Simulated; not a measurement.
## V_S (site 1) in SrAl2S4 (Cccm): charge-transition levels and formation energies

Aim: at which Fermi levels does V_S (site 1) in SrAl2S4 (Cccm) change its charge? The model is a cell of 56 host atoms with 1 S taken out.

Main program and level: unnamed code; place-levels on PBEsol runs: charge-transition levels and formation energies with image-charge correction and potential alignment at the atomic sites.

### Step 1. Set-up

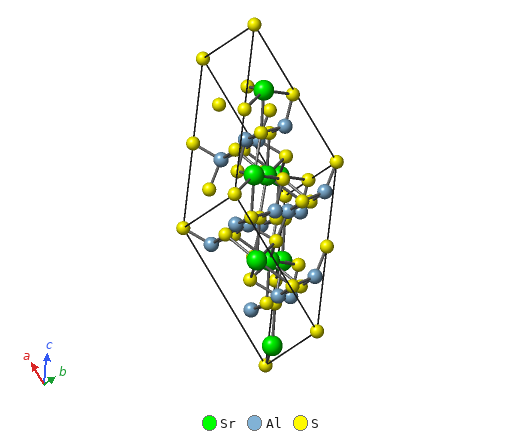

Start, viewed from a free direction; strontium green, aluminium light blue, sulfur yellow. Bonds to atoms that aren't drawn are left out. Some periodic images of atoms are drawn too.

The cell holds 55 atoms: 8 Sr, 16 Al and 31 S. Its edges and angles: a = 14.695 Å, b = 11.978 Å, c = 11.937 Å, α = 75.8°, β = 52.2°, γ = 52.0°. It derives from SrAl2S4 (space group Cccm). Nearest the centre at fractional (0.324, 0.676, 0.591): Al13 at 2.25 Å, Al10 at 2.29 Å, Sr2 at 3.07 Å, Sr6 at 3.07 Å, S29 at 3.27 Å, S28 at 3.42 Å, S30 at 3.63 Å, Al12 at 3.71 Å.

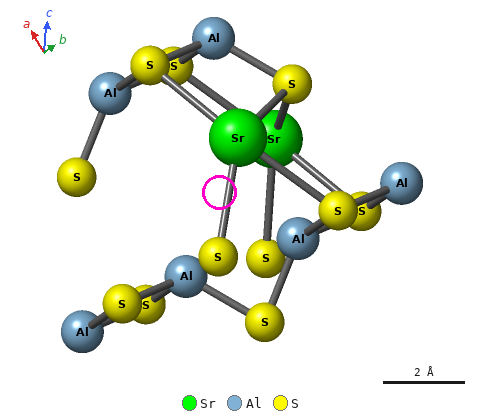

The atoms within 5 Å of the centre. A ring marks the centre wherever it is empty.

The host's dielectric constants go in as inputs: (5.15, 4.65, 4.64) for the electrons alone, (9.32, 8.46, 7.92) with the ions, computed on the host (DFPT, PBEsol).

The cell's shortest repeat is 11.8 Å.

### Step 2. The runs of each charge state

Levels follow from differences of total energies between charge states, each relaxed by itself.

Random displacements of about 0.05 Å break the site symmetry at the start, so that the relaxation can reach a distorted minimum if there is one. Forces are taken at the zone centre alone. The cell holds 1 electron more than the neutral one, with a uniform background that keeps it neutral on the whole. The electron count is odd, so at least one spin is unpaired; this run locks the moment at 1 μB.

One of the inputs; charge, spin and start change from state to state.

File qm1_M1.relax/input.yaml:

```yaml
crystal:
  lattice:
    - [0.0, 10.36681639, 10.41477586]
    - [5.91708552, 0.0, 10.41477586]
    - [5.91708552, 10.36681639, 0.0]
  atoms:
    - { symbol: Sr, position: [0.375, 0.875, 0.125] }
    - { symbol: Sr, position: [0.375, 0.875, 0.625] }
    - { symbol: Sr, position: [0.875, 0.375, 0.125] }
[... 3 atom lines left out ...]
    - { symbol: Sr, position: [0.625, 0.125, 0.375] }
[... 3 atom lines left out ...]
    - { symbol: Al, position: [0.61860937, 0.38139063, 0.11981373] }
    - { symbol: Al, position: [0.61860937, 0.38139063, 0.61981373] }
    - { symbol: Al, position: [0.38139063, 0.61860937, 0.38018627] }
    - { symbol: Al, position: [0.38139063, 0.61860937, 0.88018627] }
    - { symbol: Al, position: [0.88139063, 0.11860937, 0.38018627] }
[... 1 atom line left out ...]
    - { symbol: Al, position: [0.36981373, 0.13018627, 0.36860937] }
[... 11 atom lines left out ...]
    - { symbol: S, position: [0.17636382, 0.82363618, 0.40893285] }
    - { symbol: S, position: [0.17636382, 0.82363618, 0.90893285] }
    - { symbol: S, position: [0.67636382, 0.32363618, 0.40893285] }
[... 9 atom lines left out ...]
    - { symbol: S, position: [0.41743095, 0.91743095, 0.33256905] }
[... 4 atom lines left out ...]
    - { symbol: S, position: [0.08256905, 0.08256905, 0.66743095] }
    - { symbol: S, position: [0.58256905, 0.58256905, 0.16743095] }
    - { symbol: S, position: [0.58256905, 0.58256905, 0.66743095] }
[... 1 atom line left out ...]
    - { symbol: S, position: [0.08256905, 0.58256905, 0.66743095] }
[... 2 atom lines left out ...]
    - { symbol: S, position: [0.41743095, 0.41743095, 0.33256905] }
    - { symbol: S, position: [0.41743095, 0.41743095, 0.83256905] }
[... 1 atom line left out ...]
    - { symbol: S, position: [0.91743095, 0.91743095, 0.83256905] }
  supercell: [1, 1, 1]
  defects: [{ vacancy: 25 }]
total_charge: -1
basis:
  ecutwfc: 420
  xc_grid: 2
hamiltonian:
  xc: pbesol
kpoints:
  mp_grid: { grid: [1, 1, 1] }
magnetization:
  spin_polarized: true
  initial_magnetization: 1
  spin_locking: { lock_magnetization: hard }
scf:
  occupations: { method: fixed }
  max_iter: 100
output:
  forces: true
  charged_corrections: { epsilon: [5.15, 4.65, 4.64], static_epsilon: [9.32, 8.46, 7.92] }
relax:
  f_tol: 0.02
  max_steps: 80
  random_displacement: { amplitude: 0.05, seed: 5740 }
checkpoint:
  write: "../qm1_M1.relax.run"
  compress: false
  write_wavefunctions: true
  write_every: 100000
```

The run is started by

```
dft run input.yaml --threads 4 --pin off --max-ram 6594MiB --backend cpu --events-out ev --progress --plain --runs-dir out
```

The relaxed structure is kept and the sampling changed to a 2×2×2 shifted mesh.

The run of this state that the levels use, under PBEsol:

File qm1_M1.point/input.yaml:

```yaml
crystal:
  checkpoint: "../qm1_M1.relax.run"
  host: checkpoint
total_charge: -1
basis:
  ecutwfc: 420
  xc_grid: 2
hamiltonian:
  xc: pbesol
kpoints:
  mp_grid: { grid: [2, 2, 2], shift: [0.5, 0.5, 0.5] }
magnetization:
  spin_polarized: true
  initial_magnetization: 1
  spin_locking: { lock_magnetization: hard }
scf:
  occupations: { method: fermi_dirac, width: 0.01 }
  max_iter: 100
output:
  forces: true
  eigenvalues: true
  charged_corrections:
    epsilon: [5.15, 4.65, 4.64]
    static_epsilon: [9.32, 8.46, 7.92]
    defect_position: [0.322457, 0.677543, 0.588355]
  eigenstates: { localisation: true }
  populations: true
  efg: {}
checkpoint:
  read: "../qm1_M1.relax.run"
  write: "../qm1_M1.point.run"
  compress: false
  write_wavefunctions: false
  write_every: 100000
```

Relaxations under PBEsol at the zone centre alone; times on 4 threads of AMD EPYC 9R45, shared host:

```csv
charge,moment (μB),occupations,outcome,steps,largest displacement against the far atoms (Å),time
−1,1,fixed,converged,14,0.48,53 s
0,0,fixed,converged,6,0.26,12 s
+1,1,fixed,converged,16,1.16,56 s
+2,0,fixed,converged,11,1.20,21 s
```

Single points under PBEsol at a 2×2×2 shifted mesh; times on 4 threads of AMD EPYC 9R45, shared host:

```csv
charge,moment (μB),occupations,outcome,time
−1,1,fermi-dirac,converged,45 s
0,0,fermi-dirac,converged,26 s
+1,1,fermi-dirac,converged,49 s
+2,0,fermi-dirac,converged,22 s
```

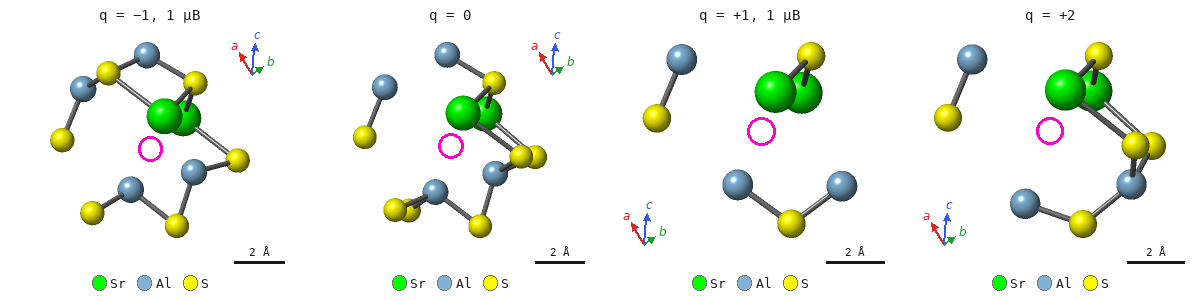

The structures near the centre after relaxation with PBEsol, by charge. A ring marks the centre wherever it is empty.

Distances (Å) from the ideal centre to the nearest atoms after relaxation with PBEsol:

```csv
charge,moment (μB),1.,2.,3.,4.,5.,6.
−1,1,Al 1.87,Al 2.05,Sr 2.96,Sr 3.06,S 3.23,S 3.31
0,0,Al 2.01,Al 2.18,Sr 3.12,Sr 3.12,S 3.19,S 3.54
+1,1,Al 2.03,Sr 3.13,Sr 3.13,S 3.15,S 3.37,Al 3.41
+2,0,Al 2.71,S 3.16,Sr 3.23,Sr 3.23,Al 3.45,S 3.47
```

### Step 3. Levels against the band edges, PBEsol

A charged cell interacts with its images and the background, and its potential has another zero than the host's. place-levels removes the first by a point-charge model, screened by the static dielectric constant since the ions have relaxed around the charge, and the second by comparing potentials at atoms far from the defect.

The host is a run of the defect-free crystal in the same cutoffs, grids and k-points, so that basis and sampling errors cancel in part in the differences. The host is run in a cell of 28 atoms on a matching mesh. Its band edges are searched through the zone by a band path, so the gap is smaller than, or equal to, that on the mesh. Chemical potentials are energies per atom of S (S12 rings, Pnnm, not the stable S8 form), run with the same functional and cutoff.

File levels.point.yaml:

```yaml
host:
  run: host.point.run
states: [qm1_M1.point.run, q0.point.run, qp1_M1.point.run, qp2.point.run]
geometry_from:
  qm1_M1.point.run: qm1_M1.relax.run
  q0.point.run: q0.relax.run
  qp1_M1.point.run: qp1_M1.relax.run
  qp2.point.run: qp2.relax.run
  host.point.run: host.relax.run
chemical_potentials:
  S:
    energy: -884.879081
    dataset: "<sha256 of the dataset>"
```

The run is started by

```
dft place-levels levels.point.yaml -- --threads 4 --pin off --max-ram 6594MiB
```

Numbers of over 12 decimals in the logs are rounded to 6 here.

Log:

```text
[... repeated set-up lines and file paths are left out, and long positions are rounded to six places ...]
(+2/+1) 1.217 eV above the valence edge, 2.583 eV under the conduction edge
(+1/0) 1.345 eV above the valence edge, 2.455 eV under the conduction edge
(0/-1) 3.450 eV above the valence edge, 0.350 eV under the conduction edge
formation energy of charge +2: +0.995 eV with the Fermi level at the valence edge
formation energy of charge +1: +2.212 eV with the Fermi level at the valence edge
formation energy of charge 0: +3.557 eV with the Fermi level at the valence edge
formation energy of charge -1: +7.007 eV with the Fermi level at the valence edge
  edges by pbesol, gap 3.800 eV; the host is sampled to repeats of 23.87 Å
  the defect's cells are sampled to repeats of 23.87 Å, like sampling
  charge +2: -63852.7837 eV with its correction of +0.422 eV, at epsilon [9.32, 8.46, 7.92], aligned at sites: -0.2354 eV, mean over 18 atomic sites at or beyond 5.92 Å from the host's site at [0.3236, 0.6764, 0.5911] by the defect at [0.3225, 0.6775, [...]
  charge +1: -63847.1245 eV with its correction of +0.014 eV, at epsilon [9.32, 8.46, 7.92], aligned at sites: -0.2094 eV, mean over 18 atomic sites at or beyond 5.92 Å from the host's site at [0.3236, 0.6764, 0.5911] by the defect at [0.3225, 0.6775, [...]
  charge 0: +0.000 eV for its dipole among its images, +0.000 omitted
  charge -1: -63833.4443 eV with its correction of +0.349 eV, at epsilon [9.32, 8.46, 7.92], aligned at sites: -0.1261 eV, mean over 18 atomic sites at or beyond 5.92 Å from the host's site at [0.3236, 0.6764, 0.5911] by the defect at [0.3225, 0.6775, [...]
  of states[3] (qp2.point.run): how wide its charge is, is not read beside other atoms or cores, and a band state would take no correction. [...]
  of states[2] (qp1_M1.point.run): how wide its charge is, is not read beside other atoms or cores, and a band state would take no correction. [...]
  of states[0] (qm1_M1.point.run): how wide its charge is, is not read beside other atoms or cores, and a band state would take no correction. [...]
```

Wall time 0.14 s (4 threads of AMD EPYC 9R45, shared host).

Levels between the charges placed, in eV above the valence top:

```csv
,gap (eV),(+2/+1),(+1/0),(0/−1)
PBEsol,3.80,1.22,1.35,3.45
```

Corrections by state:

```csv
charge,moment (μB),image terms and alignment (eV),band filling (eV),ε used,"over the lowest of its charge, as the program ranks them, band filling apart (eV)"
+2,0.0,0.422,-,"principal values (7.92, 8.46, 9.32)",0.000
+1,1.0,0.014,-,"principal values (7.92, 8.46, 9.32)",0.000
0,0.0,0.000,-,-,0.000
−1,1.0,0.349,-,"principal values (7.92, 8.46, 9.32)",0.000
```

From the program's caveats on the states, each cut to its opening words:

- charge +2, +1 (1 μB), −1 (1 μB): how wide its charge is, is not read beside other atoms or cores, and a band state would take no correction
- charge +2: its alignment with the host at atomic sites is doubtful: the mean over the far sites moves by -0.1331 eV from their farther parts to their nearer, more than [...]
- charge +2: the far atoms show a dipole or second moment of the defect's charge, for which the correction takes or leaves out 0.446 eV: further moments aren't read, and [...]
- charge +2: its displacements don't fall off away from the defect: farther atoms stand 0.049 Å off the host's places
- charge +1 (1 μB): its alignment with the host at atomic sites is doubtful: the mean over the far sites moves by -0.1028 eV from their farther parts to their nearer, more than [...]
- charge +1 (1 μB): the far atoms show a dipole or second moment of the defect's charge, for which the correction takes or leaves out 0.486 eV: further moments aren't read, and [...]
- charge +1 (1 μB): its displacements don't fall off away from the defect: farther atoms stand 0.062 Å off the host's places
- charge −1 (1 μB): the far atoms show a dipole or second moment of the defect's charge, for which the correction takes or leaves out 0.08 eV: further moments aren't read, and the [...]
- charge −1 (1 μB): its displacements don't fall off away from the defect: farther atoms stand 0.026 Å off the host's places

Chemical potentials of the elements' reference phases, run alike. Formation energy by charge state (elemental references; gap 3.80 eV):

```csv
charge,at valence top (eV),at conduction bottom (eV),correction included (eV)
+2,0.99,8.60,0.42
+1,2.21,6.01,0.01
0,3.56,3.56,0.00
−1,7.01,3.21,0.35
```

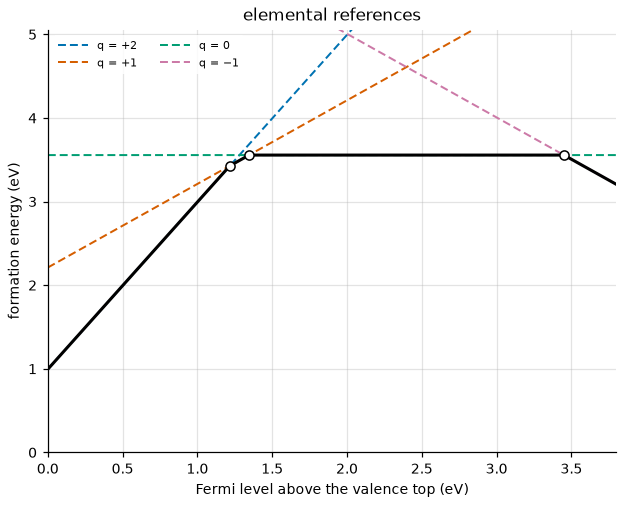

Formation energy against Fermi level; the thick line follows the lowest charge state and circles mark the transition levels.

Transition levels lie at 1.22 eV (+2/+1), 1.35 eV (+1/0) and 3.45 eV (0/−1) above the valence top.

### Step 4. The same at the relaxations' own k-points

The relaxations' own energies give the levels at their sampling, for comparison.

File levels.relax_mesh.yaml:

```yaml
host:
  run: host.relax.run
states: [qm1_M1.relax.run, q0.relax.run, qp1_M1.relax.run, qp2.relax.run]
chemical_potentials:
  S:
    energy: -884.879081
    dataset: "<sha256 of the dataset>"
```

The run is started by

```
dft place-levels levels.relax_mesh.yaml -- --threads 4 --pin off --max-ram 6594MiB
```

Log:

```text
(+2/+1) 1.157 eV above the valence edge, 2.642 eV under the conduction edge
(+1/0) 1.251 eV above the valence edge, 2.547 eV under the conduction edge
(0/-1) 3.504 eV above the valence edge, 0.294 eV under the conduction edge
formation energy of charge +2: +1.034 eV with the Fermi level at the valence edge
formation energy of charge +1: +2.190 eV with the Fermi level at the valence edge
formation energy of charge 0: +3.442 eV with the Fermi level at the valence edge
formation energy of charge -1: +6.946 eV with the Fermi level at the valence edge
  edges by pbesol, gap 3.798 eV; the host is sampled to repeats of 11.83 Å
[... the lines on each state left out ...]
```

Run time: 0.08 s. Hardware: 4 threads.

Levels between neighbouring charges, in eV above the valence top:

```csv
,gap (eV),(+2/+1),(+1/0),(0/−1)
the zone centre alone,3.80,1.16,1.25,3.50
a 2×2×2 shifted mesh,3.80,1.22,1.35,3.45
```

Going from the zone centre alone to a 2×2×2 shifted mesh moves the levels that carry no band-filling term by up to 0.09 eV and formation energies against the elements by up to 0.11 eV.

### Step 5. What came out

```yaml
gap_of_the_host: 3.80 eV (PBEsol)
level_plus_2_plus_1: 1.22 eV above the valence top
level_plus_1_over_0: 1.35 eV above the valence top
level_0_minus_1: 3.45 eV above the valence top
lowest_of_the_charges_placed_just_above_the_valence_top_0p02_ev: +2
lowest_of_the_charges_placed_just_below_the_conduction_bottom_0p02_ev: −1
lowest_formation_energy_at_mid_gap_of_the_charges_run_elemental_references: 3.56 eV
```

In words: Of the charges placed (−1, 0, +1 and +2), the lowest changes at 1.22 eV (+2/+1), 1.35 eV (+1/0) and 3.45 eV (0/−1) above the valence top, in a gap of 3.80 eV. Charges above +2 and below −1 were not placed, so these runs say nothing of levels that involve them. States placed: +2 at 0 μB; +1 at 1 μB; 0 at 0 μB; −1 at 1 μB. Other spin states or structures, where not listed, weren't placed. Going from the zone centre alone to a 2×2×2 shifted mesh moves the levels that carry no band-filling term by up to 0.09 eV and formation energies against the elements by up to 0.11 eV. The program doubts the alignment of potentials for at least one state, a sign that the cell is small. Limits: PBEsol makes the gap too small and tends to spread out bound carriers.

[Logs are printed without paths, hosts, clocks, repeated set-up lines and the standing remarks that a program may print on its own settings, such as how far it seeks lower states.]

[Hosts, paths, dates, database ids (printed as entryN), source tags and the programs' standing remarks are cut or masked in the printed files.]

[Where a table of states has a column of steps, it counts the stored structures, which are thinned; the runs took as many ionic steps or more.]

[A defect's name tells the site on which it was built; relaxed atoms can leave that site.]

[For some hosts the program warned that the k-mesh of the response run may be too coarse for force constants and the static dielectric constant; such warnings are not shown here.]
